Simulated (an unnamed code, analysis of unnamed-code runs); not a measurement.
# A hop of Cs in Cs2S (Pnma), charge −1, part 3 of 4

Aim: the barrier of one jump in Cs2S (Pnma) at charge −1: V_Cs hop (3.9 Å). The model is a cell of 48 host atoms with 1 Cs taken out; Cs is the atom that moves.

unnamed code; plane-wave PAW DFT, PBEsol; nudged elastic band between two relaxed defect structures at fixed charge in a uniform background.

So far: The structure; Relaxation of the start point, charge −1; Relaxation of the end point, charge −1.

### Step 4. Nudged elastic band, charge −1

5 movable images are laid between the ends on a pair-potential path, which keeps atoms from colliding in the first guess. Each image feels the true force across the path and a spring force along it. The highest image is set to climb to the top of the path.

This step: plane-wave PAW DFT, PBEsol; nudged elastic band between two relaxed defect structures at fixed charge in a uniform background.

Input file qm1.neb/input.yaml:

```yaml
crystal:
  lattice:
    - [-8.50491852, 5.28657313, 10.28257706]
    - [8.50491852, -5.28657313, 10.28257706]
    - [8.50491852, 5.28657313, -10.28257706]
  atoms:
    - { symbol: Cs, position: [0.04205246, 0.40422282, 0.11178524] }
    - { symbol: Cs, position: [0.03770621, 0.89701776, 0.60903986] }
    - { symbol: Cs, position: [0.54832234, 0.42607244, 0.62740037] }
    - { symbol: Cs, position: [0.5417011, 0.90451187, 0.11251268] }
    - { symbol: Cs, position: [0.45066772, 0.09476746, 0.87884004] }
    - { symbol: Cs, position: [0.48213466, 0.60944836, 0.4210044] }
    - { symbol: Cs, position: [0.96558754, 0.09479998, 0.39377595] }
    - { symbol: Cs, position: [0.93811034, 0.60934499, 0.87699679] }
    - { symbol: Cs, position: [0.45774613, 0.072831, 0.36470813] }
    - { symbol: Cs, position: [0.46012822, 0.56938377, 0.85902029] }
    - { symbol: Cs, position: [0.9607711, 0.07214197, 0.86102984] }
    - { symbol: Cs, position: [0.9668444, 0.5777302, 0.36062546] }
    - { symbol: Cs, position: [0.04558983, 0.42993791, 0.64149208] }
    - { symbol: Cs, position: [0.00644973, 0.91521223, 0.10535607] }
    - { symbol: Cs, position: [0.53822538, 0.42989891, 0.13415637] }
    - { symbol: Cs, position: [0.55943787, 0.91527787, 0.65829485] }
    - { symbol: Cs, position: [0.33380039, 0.1260908, 0.54189666] }
    - { symbol: Cs, position: [0.33494763, 0.64317399, 0.05798424] }
    - { symbol: Cs, position: [0.83915362, 0.15012166, 0.06068602] }
    - { symbol: Cs, position: [0.8419415, 0.63789976, 0.54566224] }
    - { symbol: Cs, position: [0.161413, 0.35309132, 0.44303266] }
    - { symbol: Cs, position: [0.16801134, 0.86132404, 0.95059068] }
    - { symbol: Cs, position: [0.65975291, 0.35309929, 0.94137308] }
    - { symbol: Cs, position: [0.66045148, 0.86133207, 0.44297206] }
    - { symbol: Cs, position: [0.16184609, 0.2170477, 0.80492799] }
    - { symbol: Cs, position: [0.16268597, 0.71441057, 0.30140089] }
    - { symbol: Cs, position: [0.66403319, 0.21715027, 0.30281172] }
    - { symbol: Cs, position: [0.33869019, 0.28787207, 0.20261619] }
    - { symbol: Cs, position: [0.35730655, 0.77936764, 0.7033458] }
    - { symbol: Cs, position: [0.83486013, 0.28785162, 0.69877939] }
    - { symbol: Cs, position: [0.82574062, 0.77939642, 0.17182649] }
    - { symbol: S, position: [0.18109312, 0.43346568, 0.00204777] }
    - { symbol: S, position: [0.17448667, 0.92499484, 0.50030206] }
    - { symbol: S, position: [0.68239193, 0.43520955, 0.50234053] }
    - { symbol: S, position: [0.68548104, 0.94778042, 0.01194305] }
    - { symbol: S, position: [0.31967672, 0.07024568, 0.99955182] }
    - { symbol: S, position: [0.30767373, 0.56016556, 0.48682754] }
    - { symbol: S, position: [0.82041835, 0.0702564, 0.50028342] }
    - { symbol: S, position: [0.82298375, 0.56018911, 1.00217708] }
    - { symbol: S, position: [0.31755882, 0.31496383, 0.7471217] }
    - { symbol: S, position: [0.3195089, 0.82587889, 0.25629676] }
    - { symbol: S, position: [0.82236933, 0.33181767, 0.25922519] }
    - { symbol: S, position: [0.82335091, 0.81710969, 0.74330556] }
    - { symbol: S, position: [0.17357769, 0.17001553, 0.2397231] }
    - { symbol: S, position: [0.1902184, 0.68122515, 0.75322524] }
    - { symbol: S, position: [0.67990602, 0.16992123, 0.74603874] }
    - { symbol: S, position: [0.6777264, 0.68120717, 0.24074676] }
total_charge: -1
basis:
  ecutwfc: 420
  xc_grid: 2
hamiltonian:
  xc: pbesol
kpoints:
  mp_grid: { grid: [1, 1, 1] }
scf:
  occupations: { method: fixed }
  max_iter: 60
output:
  forces: true
neb:
  images: 5
  f_tol: 0.03
  climbing: true
  initial_path: idpp
  max_iterations: 45
  order_check: false
  final_atoms:
    - { symbol: Cs, position: [0.03504082, 0.40394118, 0.10589954] }
    - { symbol: Cs, position: [0.06310818, 0.89036962, 0.62298221] }
    - { symbol: Cs, position: [0.5484193, 0.40393537, 0.61919896] }
    - { symbol: Cs, position: [0.51799267, 0.89018256, 0.0778444] }
[... 1 atom line left out ...]
    - { symbol: Cs, position: [0.45850764, 0.5949501, 0.38649607] }
[... 3 atom lines left out ...]
    - { symbol: Cs, position: [0.44057046, 0.58373951, 0.84097732] }
[... 5 atom lines left out ...]
    - { symbol: Cs, position: [0.53912709, 0.92952101, 0.6401562] }
[... 9 atom lines left out ...]
    - { symbol: Cs, position: [0.17367717, 0.71954772, 0.32668037] }
[... 2 atom lines left out ...]
    - { symbol: Cs, position: [0.64322566, 0.71964598, 0.79629666] }
[... 1 atom line left out ...]
    - { symbol: Cs, position: [0.83777532, 0.78539429, 0.19821318] }
[... 1 atom line left out ...]
    - { symbol: S, position: [0.17744576, 0.93968398, 0.49680971] }
[... 1 atom line left out ...]
    - { symbol: S, position: [0.69342955, 0.93964818, 0.0128977] }
[... 1 atom line left out ...]
    - { symbol: S, position: [0.31466024, 0.55117496, 0.4869644] }
[... 7 atom lines left out ...]
    - { symbol: S, position: [0.17644949, 0.68192623, 0.75556115] }
[... 1 atom line left out ...]
    - { symbol: S, position: [0.68066815, 0.67382063, 0.24324188] }
```

The run is started by

```bash
> dft run input.yaml --threads 4 --pin off --max-ram 7536MiB --backend cpu --events-out ev --progress --plain --runs-dir out
```

Numbers of over 12 decimals in the logs are rounded to 6 here.

The program printed:

```text
[...]
Warning: neb: disabling space-group detection — the band's intermediate images generally break the endpoint symmetry, so no spatial operation reduces the k-mesh or symmetrises the density, except that a semilocal band can use its path's symmetry ahead of [...]
[...]
parallel-image band execution: 3 concurrent image workers
NEB image 0
Crystal: 47 atoms, lattice volume = 1849.296 Å³
Basis set: ecut = 420 eV, 36123 PW (Γ), exchange–correlation on 192×192×192 points (8 copies of the dense FFT grid, shifted against one another)
Bands: 235, of which v1, the nominal top of the filled ones, is band 188 counted from 1 (187 counted from 0)
Symmetry: 1 space group operations
k-points: 1
[...]
SCF iter   1: F=—  HF=-187361.233586 eV  |F-HF|=—  |Δ(HF+E_count)|=         —  Δρ=3.55e-3  dr2=4.88e-1  ethr=1.77e-3  ⟨swp⟩=6.0  Hψ=807  notcnv=0  defer=45
[...]
SCF iter   8: F=-187361.135429 eV  HF=-187361.135429 eV  |F-HF|=7.35e-8  |Δ(HF+E_count)|=   4.10e-7  Δρ=8.17e-7  dr2=3.83e-8  ethr=2.66e-11  ⟨swp⟩=5.0  Hψ=783  notcnv=0
SCF 1 converged in 8 iterations: F = -187361.135429 eV  dr2 = 3.83e-8
[...]
NSCF: frozen V_eff on 1 k-points
NEB image 6
SCF iter   1: F=—  HF=-187361.232748 eV  |F-HF|=—  |Δ(HF+E_count)|=         —  Δρ=3.55e-3  dr2=4.87e-1  ethr=1.77e-3  ⟨swp⟩=6.0  Hψ=813  notcnv=0  defer=45
[...]
SCF iter   8: F=-187361.134949 eV  HF=-187361.134949 eV  |F-HF|=7.28e-8  |Δ(HF+E_count)|=   4.05e-7  Δρ=8.37e-7  dr2=3.91e-8  ethr=2.66e-11  ⟨swp⟩=5.0  Hψ=778  notcnv=0
SCF 2 converged in 8 iterations: F = -187361.134949 eV  dr2 = 3.91e-8
[...]
NEB end point (image 0): max|allowed force component| = 1.313e-2 eV/Å (the criterion of neb.relax_end_points is 1.000e-2)
NEB end point (image 6): max|allowed force component| = 1.307e-2 eV/Å (the criterion of neb.relax_end_points is 1.000e-2)
NEB image 1
SCF iter   1: F=—  HF=-187361.050991 eV  |F-HF|=—  |Δ(HF+E_count)|=         —  Δρ=3.54e-3  dr2=4.86e-1  ethr=1.77e-3  ⟨swp⟩=6.0  Hψ=813  notcnv=0  defer=45
[...]
SCF iter   8: F=-187360.953993 eV  HF=-187360.953993 eV  |F-HF|=5.29e-8  |Δ(HF+E_count)|=   3.67e-7  Δρ=8.82e-7  dr2=4.12e-8  ethr=2.66e-11  ⟨swp⟩=4.0  Hψ=747  notcnv=0
SCF 3 converged in 8 iterations: F = -187360.953993 eV  dr2 = 4.12e-8
NEB image 2
SCF iter   1: F=—  HF=-187360.737127 eV  |F-HF|=—  |Δ(HF+E_count)|=         —  Δρ=3.54e-3  dr2=4.85e-1  ethr=1.77e-3  ⟨swp⟩=6.0  Hψ=825  notcnv=0  defer=45
[...]
SCF iter   8: F=-187360.641011 eV  HF=-187360.641011 eV  |F-HF|=3.09e-8  |Δ(HF+E_count)|=   2.82e-7  Δρ=8.35e-7  dr2=3.30e-8  ethr=2.66e-11  ⟨swp⟩=4.0  Hψ=663  notcnv=0
SCF 4 converged in 8 iterations: F = -187360.641011 eV  dr2 = 3.30e-8
NEB image 3
SCF iter   1: F=—  HF=-187360.580945 eV  |F-HF|=—  |Δ(HF+E_count)|=         —  Δρ=3.53e-3  dr2=4.81e-1  ethr=1.77e-3  ⟨swp⟩=6.0  Hψ=1080  notcnv=0  defer=45
[...]
SCF iter   8: F=-187360.486279 eV  HF=-187360.486279 eV  |F-HF|=1.13e-8  |Δ(HF+E_count)|=   1.97e-7  Δρ=7.91e-7  dr2=2.39e-8  ethr=2.66e-11  ⟨swp⟩=4.0  Hψ=663  notcnv=0
SCF 5 converged in 8 iterations: F = -187360.486279 eV  dr2 = 2.39e-8
NEB image 4
SCF iter   1: F=—  HF=-187360.741754 eV  |F-HF|=—  |Δ(HF+E_count)|=         —  Δρ=3.51e-3  dr2=4.76e-1  ethr=1.77e-3  ⟨swp⟩=6.0  Hψ=1067  notcnv=0  defer=45
[...]
SCF iter   8: F=-187360.647826 eV  HF=-187360.647826 eV  |F-HF|=2.67e-8  |Δ(HF+E_count)|=   2.76e-7  Δρ=8.57e-7  dr2=3.41e-8  ethr=2.66e-11  ⟨swp⟩=4.0  Hψ=663  notcnv=0
SCF 6 converged in 8 iterations: F = -187360.647826 eV  dr2 = 3.41e-8
NEB image 5
SCF iter   1: F=—  HF=-187361.056366 eV  |F-HF|=—  |Δ(HF+E_count)|=         —  Δρ=3.54e-3  dr2=4.84e-1  ethr=1.77e-3  ⟨swp⟩=6.0  Hψ=807  notcnv=0  defer=45
[...]
SCF iter   8: F=-187360.959357 eV  HF=-187360.959356 eV  |F-HF|=5.40e-8  |Δ(HF+E_count)|=   3.43e-7  Δρ=8.13e-7  dr2=3.45e-8  ethr=2.66e-11  ⟨swp⟩=4.0  Hψ=663  notcnv=0
SCF 7 converged in 8 iterations: F = -187360.959357 eV  dr2 = 3.45e-8
NEB iter   1: max|band force component| = 4.794e-1 eV/Å  barrier→ = 0.6492 eV  barrier← = 0.6487 eV  CI = image 3  Δτ_max = 0.1288 Å  (56 SCF iters)
NEB image 1
[...]
SCF iter   7: F=-187361.013054 eV  HF=-187361.013054 eV  |F-HF|=2.84e-8  |Δ(HF+E_count)|=   2.79e-7  Δρ=7.16e-7  dr2=2.62e-8  ethr=2.66e-11  ⟨swp⟩=4.0  Hψ=787  notcnv=0
SCF 8 converged in 7 iterations: F = -187361.013054 eV  dr2 = 2.62e-8
NEB image 2
[...]
SCF iter   7: F=-187360.756985 eV  HF=-187360.756985 eV  |F-HF|=4.41e-8  |Δ(HF+E_count)|=   4.66e-7  Δρ=1.04e-6  dr2=5.24e-8  ethr=2.66e-11  ⟨swp⟩=5.0  Hψ=811  notcnv=0
SCF 9 converged in 7 iterations: F = -187360.756985 eV  dr2 = 5.24e-8
NEB image 3
[...]
SCF iter   7: F=-187360.626491 eV  HF=-187360.626491 eV  |F-HF|=4.67e-8  |Δ(HF+E_count)|=   5.17e-7  Δρ=1.17e-6  dr2=6.68e-8  ethr=2.66e-11  ⟨swp⟩=5.0  Hψ=851  notcnv=0
SCF 10 converged in 7 iterations: F = -187360.626491 eV  dr2 = 6.68e-8
NEB image 4
[...]
SCF iter   7: F=-187360.759551 eV  HF=-187360.759551 eV  |F-HF|=5.89e-8  |Δ(HF+E_count)|=   5.06e-7  Δρ=1.03e-6  dr2=5.50e-8  ethr=2.66e-11  ⟨swp⟩=5.0  Hψ=816  notcnv=0
SCF 11 converged in 7 iterations: F = -187360.759551 eV  dr2 = 5.50e-8
NEB image 5
[...]
SCF iter   7: F=-187361.012740 eV  HF=-187361.012740 eV  |F-HF|=3.65e-8  |Δ(HF+E_count)|=   3.09e-7  Δρ=6.67e-7  dr2=2.51e-8  ethr=2.66e-11  ⟨swp⟩=4.0  Hψ=787  notcnv=0
SCF 12 converged in 7 iterations: F = -187361.012740 eV  dr2 = 2.51e-8
NEB iter   2: max|band force component| = 1.251e-1 eV/Å  barrier→ = 0.5089 eV  barrier← = 0.5085 eV  CI = image 3  Δτ_max = 0.1776 Å  (35 SCF iters)
NEB image 1
[...]
SCF iter   7: F=-187361.073129 eV  HF=-187361.073129 eV  |F-HF|=8.96e-8  |Δ(HF+E_count)|=   5.96e-7  Δρ=1.38e-6  dr2=7.26e-8  ethr=2.66e-11  ⟨swp⟩=5.0  Hψ=834  notcnv=0
SCF 13 converged in 7 iterations: F = -187361.073129 eV  dr2 = 7.26e-8
NEB image 2
[...]
SCF iter   8: F=-187360.859388 eV  HF=-187360.859388 eV  |F-HF|=6.11e-9  |Δ(HF+E_count)|=   1.32e-7  Δρ=6.41e-7  dr2=1.89e-8  ethr=2.66e-11  ⟨swp⟩=4.0  Hψ=663  notcnv=0
SCF 14 converged in 8 iterations: F = -187360.859388 eV  dr2 = 1.89e-8
NEB image 3
[...]
SCF iter   8: F=-187360.716894 eV  HF=-187360.716894 eV  |F-HF|=1.28e-9  |Δ(HF+E_count)|=   1.80e-7  Δρ=7.83e-7  dr2=2.65e-8  ethr=2.66e-11  ⟨swp⟩=4.0  Hψ=797  notcnv=0
[...]
NEB iter   6: max|band force component| = 2.727e-2 eV/Å  barrier→ = 0.3704 eV  barrier← = 0.3699 eV  CI = image 3  Δτ_max = 0.0215 Å  (31 SCF iters)
[...]
NEB iter   7: max|band force component| = 2.883e-2 eV/Å  barrier→ = 0.3688 eV  barrier← = 0.3684 eV  CI = image 3  Δτ_max = 0.0195 Å  (6 SCF iters)
[...]
NEB iter   8: max|band force component| = 3.444e-2 eV/Å  barrier→ = 0.3679 eV  barrier← = 0.3674 eV  CI = image 3  Δτ_max = 0.0222 Å  (6 SCF iters)
NEB image 1
[...]
SCF iter   5: F=-187361.090871 eV  HF=-187361.090871 eV  |F-HF|=1.74e-8  |Δ(HF+E_count)|=   8.31e-8  Δρ=1.52e-6  dr2=7.52e-8  ethr=2.66e-11  ⟨swp⟩=5.0  Hψ=827  notcnv=0
SCF 35 converged in 5 iterations: F = -187361.090871 eV  dr2 = 7.52e-8
NEB image 2
[...]
SCF iter   6: F=-187360.917225 eV  HF=-187360.917225 eV  |F-HF|=7.63e-9  |Δ(HF+E_count)|=   9.81e-8  Δρ=7.39e-7  dr2=1.63e-8  ethr=2.66e-11  ⟨swp⟩=4.0  Hψ=663  notcnv=0
SCF 36 converged in 6 iterations: F = -187360.917225 eV  dr2 = 1.63e-8
NEB image 3
[...]
SCF iter   5: F=-187360.767807 eV  HF=-187360.767807 eV  |F-HF|=1.66e-8  |Δ(HF+E_count)|=   9.39e-8  Δρ=1.39e-6  dr2=5.95e-8  ethr=2.66e-11  ⟨swp⟩=5.0  Hψ=801  notcnv=0
SCF 37 converged in 5 iterations: F = -187360.767807 eV  dr2 = 5.95e-8
NEB image 4
[...]
SCF iter   6: F=-187360.914318 eV  HF=-187360.914318 eV  |F-HF|=8.12e-9  |Δ(HF+E_count)|=   9.25e-8  Δρ=6.76e-7  dr2=1.35e-8  ethr=2.66e-11  ⟨swp⟩=4.0  Hψ=663  notcnv=0
SCF 38 converged in 6 iterations: F = -187360.914318 eV  dr2 = 1.35e-8
NEB image 5
[...]
SCF iter   5: F=-187361.089107 eV  HF=-187361.089107 eV  |F-HF|=2.41e-8  |Δ(HF+E_count)|=   7.36e-8  Δρ=1.57e-6  dr2=7.85e-8  ethr=2.66e-11  ⟨swp⟩=5.0  Hψ=827  notcnv=0
SCF 39 converged in 5 iterations: F = -187361.089107 eV  dr2 = 7.85e-8
NEB image 1
[...]
NEB image 2
[...]
NEB image 4
[...]
NEB image 5
[...]
NEB image 3
[...]
the band table was solved once a step of the walk had ended and its energy, with any forces and stress, was formed, with the checks that follow a solve (1201 applications of the Hamiltonian). They found nothing against the state; [...]
NEB iter   9: max|band force component| = 1.660e-2 eV/Å  barrier→ = 0.3676 eV  barrier← = 0.3671 eV  CI = image 3  Δτ_max = 0.0000 Å  (27 SCF iters)
SCF converged after 5 iterations
Free energy (F): -187360.767807 eV
[...]
Internal energy: -187360.767807 eV  (E = F + TS)
E sigma→0 (E₀):  -187360.767807 eV
Fermi energy:    5.040378 eV
[...]
--- Forces (eV/Å), atoms counted from 1 ---
  atom   1  Cs    -0.00100185    -0.00001156     0.00014564
  atom   2  Cs     0.00003577    -0.00081813     0.00022234
  [... 1 atom left out ...]
  atom   4  Cs     0.00026503     0.00096434    -0.00181130
  [... 1 atom left out ...]
  atom   6  Cs    -0.00100133     0.00035768     0.00226578
  [... 3 atoms left out ...]
  atom  10  Cs     0.00451908    -0.00049453    -0.00362823
  [... 5 atoms left out ...]
  atom  16  Cs    -0.00261751     0.00080307     0.00237691
  [... 9 atoms left out ...]
  atom  26  Cs    -0.00079844    -0.00036188     0.00126766
  [... 2 atoms left out ...]
  atom  29  Cs     0.00003419    -0.00189311     0.00308878
  [... 1 atom left out ...]
  atom  31  Cs     0.00174276    -0.00120371    -0.00025129
  [... 3 atoms left out ...]
  atom  35  S      0.00082514     0.00247435     0.00258448
  [... 1 atom left out ...]
  atom  37  S      0.00009361    -0.00051215    -0.00421597
  [... 7 atoms left out ...]
  atom  45  S     -0.00315989    -0.00124212     0.00089776
  [... 2 atoms left out ...]
  max |Σ_I F_I| component: 2.20e-5 eV/Å
--- Band table (eV) ---
[...]
this run last wrote the band of iteration 9 to <dir>; this run last wrote the band within `neb.f_tol` of iteration 7 to <dir>
--- NEB band (7 images, 9 band iterations, 270 SCF iterations) ---
  forward barrier  = 0.367621 eV
  backward barrier = 0.367142 eV
  climbing image's point = of an order that was not read
  energies are F+E_penalty+E_count in eV, relative to image 0
  image     s (Å)  Δ vs image 0  max|band force component| (eV/Å)
      0    0.0000      0.000000                                 —
      1    0.8201      0.044557                          6.293e-3
      2    1.6402      0.218203                          1.660e-2
  *   3    2.4604      0.367621                          5.315e-3
      4    3.2890      0.221111                          1.570e-2
      5    4.1177      0.046322                          7.717e-3
      6    4.9464      0.000480                                 —
  climbing-image geometry (image 3):
  cell:  # Å, volume = 1849.2957 Å³
    - [-8.50491852, 5.28657313, 10.28257706]
    - [8.50491852, -5.28657313, 10.28257706]
    - [8.50491852, 5.28657313, -10.28257706]
  atoms:
    - { symbol: Cs, position: [0.011379, 0.404562, 0.078398] }
    - { symbol: Cs, position: [0.080752, 0.889582, 0.637775] }
    - { symbol: Cs, position: [0.540962, 0.411994, 0.613826] }
    - { symbol: Cs, position: [0.528686, 0.897555, 0.099584] }
    - { symbol: Cs, position: [0.456090, 0.086292, 0.881587] }
    - { symbol: Cs, position: [0.471822, 0.603337, 0.399198] }
    - { symbol: Cs, position: [0.987879, 0.095596, 0.418366] }
    - { symbol: Cs, position: [0.916058, 0.609724, 0.859340] }
    - { symbol: Cs, position: [0.450778, 0.074473, 0.351346] }
    - { symbol: Cs, position: [0.465063, 0.566819, 0.880812] }
    - { symbol: Cs, position: [0.952149, 0.070069, 0.854841] }
    - { symbol: Cs, position: [1.000760, 0.586044, 0.392798] }
    - { symbol: Cs, position: [0.050312, 0.429341, 0.646347] }
    - { symbol: Cs, position: [-0.000365, 0.914412, 0.106863] }
    - { symbol: Cs, position: [0.550348, 0.425000, 0.149410] }
    - { symbol: Cs, position: [0.537655, 0.930405, 0.624294] }
    - { symbol: Cs, position: [0.336257, 0.132264, 0.545462] }
    - { symbol: Cs, position: [0.334275, 0.642396, 0.058559] }
    - { symbol: Cs, position: [0.837064, 0.152552, 0.058247] }
    - { symbol: Cs, position: [0.847079, 0.638021, 0.553171] }
    - { symbol: Cs, position: [0.164710, 0.348699, 0.442732] }
    - { symbol: Cs, position: [0.155867, 0.860875, 0.947988] }
    - { symbol: Cs, position: [0.664461, 0.365925, 0.952911] }
    - { symbol: Cs, position: [0.666628, 0.858413, 0.442416] }
    - { symbol: Cs, position: [0.168916, 0.216303, 0.814735] }
    - { symbol: Cs, position: [0.152594, 0.709459, 0.287648] }
    - { symbol: Cs, position: [0.672190, 0.207698, 0.299500] }
    - { symbol: Cs, position: [0.327496, 0.292135, 0.198534] }
    - { symbol: Cs, position: [0.499600, 0.746397, 0.752123] }
    - { symbol: Cs, position: [0.830675, 0.282364, 0.683059] }
    - { symbol: Cs, position: [0.845086, 0.790946, 0.210265] }
    - { symbol: S, position: [0.168564, 0.434019, -0.009918] }
    - { symbol: S, position: [0.204649, 0.920458, 0.516521] }
    - { symbol: S, position: [0.675993, 0.429524, 0.488980] }
    - { symbol: S, position: [0.710131, 0.960877, 0.049607] }
    - { symbol: S, position: [0.323501, 0.069781, 1.009548] }
    - { symbol: S, position: [0.288332, 0.538739, 0.445415] }
    - { symbol: S, position: [0.830947, 0.065409, 0.506773] }
    - { symbol: S, position: [0.789710, 0.579548, 0.978673] }
    - { symbol: S, position: [0.321604, 0.312967, 0.753546] }
    - { symbol: S, position: [0.319812, 0.826687, 0.253177] }
    - { symbol: S, position: [0.833742, 0.338200, 0.267997] }
    - { symbol: S, position: [0.804879, 0.814000, 0.738068] }
    - { symbol: S, position: [0.167986, 0.162838, 0.232916] }
    - { symbol: S, position: [0.199233, 0.685469, 0.762888] }
    - { symbol: S, position: [0.679715, 0.184782, 0.745878] }
    - { symbol: S, position: [0.682008, 0.673540, 0.249280] }
```

Elapsed: 7.7 min, on 4 threads of Arm Neoverse V2, shared host; peak memory 4.7 GiB.

The path, image by image:

```
image  path (Å)  energy (eV)    Cs29: x, y, z (Å)
    0     0.000       0.0000  9.571, 1.487, 4.456
    1     0.820       0.0446  9.325, 1.723, 4.566
    2     1.640       0.2182  8.949, 2.134, 4.797
    3     2.460       0.3676  8.496, 2.671, 5.078
    4     3.289       0.2211  8.036, 3.185, 5.409
    5     4.118       0.0463  7.667, 3.567, 5.699
    6     4.946       0.0005  7.422, 3.806, 5.826
```

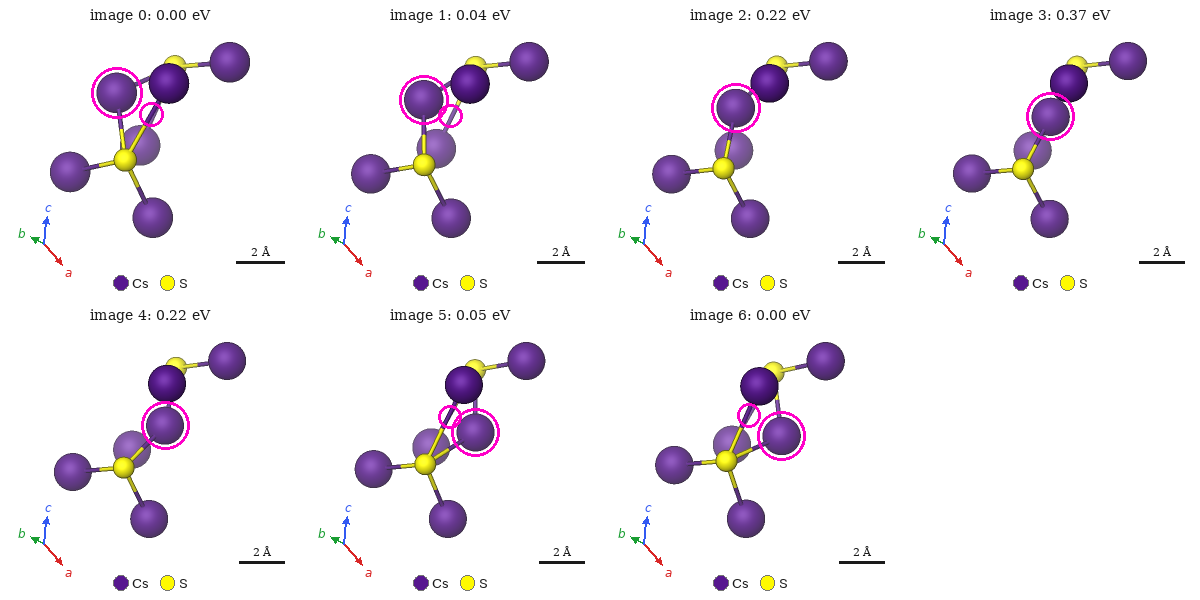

Images along the path; Cs29 is ringed. A ring with no atom in it marks the middle of the ideal hop. Bonds to atoms that aren't drawn are left out.

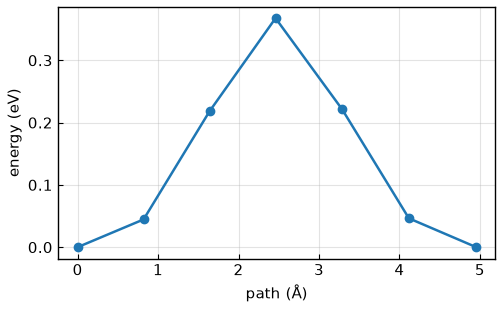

Energy along the path.

Read from the output:

```
free energy      : -187360.7678 eV
barrier forward  : 0.3676 eV
barrier backward : 0.3671 eV
end less start   : 4.80e-4 eV
hop length       : 3.446 Å
```

Track of the atom that was set to move:

```
image  x (Å)  y (Å)  z (Å)  nearest neighbour  distance (Å)
    0  9.571  1.487  4.456                  S         3.337
    1  9.325  1.723  4.566                  S         3.331
    2  8.949  2.134  4.797                  S         3.291
    3  8.496  2.671  5.078                  S         3.266
    4  8.036  3.185  5.409                  S         3.296
    5  7.667  3.567  5.699                  S         3.332
    6  7.422  3.806  5.826                  S         3.341
```

The band met its tolerance of 0.03 eV/Å after 9 iterations, with image 3 on top (the start counts as 0). Cs29, which moves farthest between the ends, has 4 S at 3.34 to 3.46 Å nearest at the start and 2 S at 3.27 Å at the top.

[end of part 3 of 4]

[Logs are printed without paths, hosts, clocks, repeated set-up lines and the standing remarks that a program may print on its own settings, such as how far it seeks lower states.]

[Hosts, paths, dates, database ids (printed as entryN), source tags and the programs' standing remarks are cut or masked in the printed files.]
